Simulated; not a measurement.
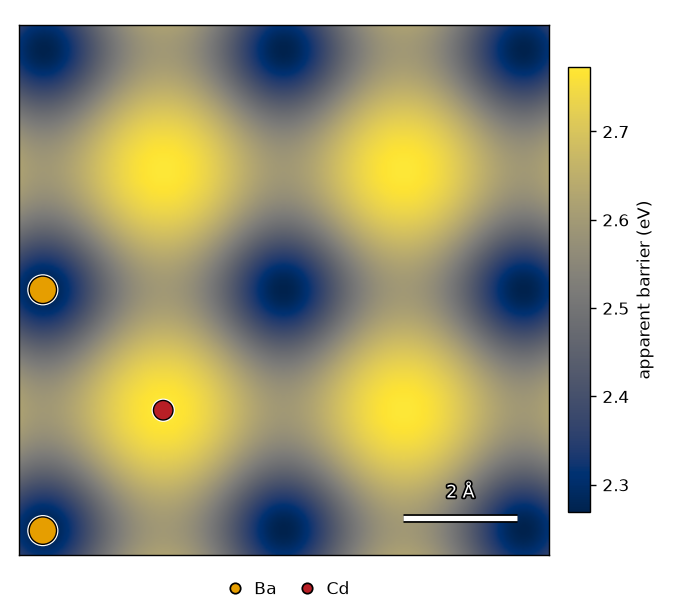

Map of the apparent barrier height, 0.952 eV Å² × (d ln I/dz)², 4.2 Å above BaCd(100) (Pm-3m bulk, the cell from a database of computed structures, not from a measurement, 5 atomic planes (those closer than 0.6 Å count as one), 8 Å, Ba-terminated, slab composition Ba3Cd2) at −0.25 V; lighter colours are higher.

Model: Tersoff–Hamann, s-wave tip, no tip–sample forces. Bias windows are sharp sums over the levels of the k mesh.

Level of theory: DFT PBE, scalar-relativistic, plane waves, PAW. Cutoff 420 eV, 17 × 17 k-points, Gaussian smearing 0.1 eV, dipole correction. The slab is a cut without reconstruction beyond its cell, at the source's lattice constants, with its lower half held fixed and the rest relaxed. No spin polarisation. The run warns that the functional's potential is rough in the thin density of the vacuum, where the tip is; weak contrasts and barriers may feel it.

Where is the apparent barrier highest and lowest, and over what range?

Answer. It is highest, 2.8 eV, over the sites above the Cd atoms 1.9 Å below the top plane, and lowest, 2.3 eV, over the top Ba atoms. The vacuum level lies 2.41 eV above zero bias.

Of two timed runs behind this (inputs of 5 atoms), the shorter took 68 s of wall time and the longer 3.7 min, on one thread of Arm Neoverse V1. Among them: PBE relaxation, 68 s. Launch command: `dft run input.yaml --threads 1 --pin off --max-ram 2211MiB --backend cpu --events-out ev --progress --plain --runs-dir out`. The hosts were shared with other jobs. The program was a development build.
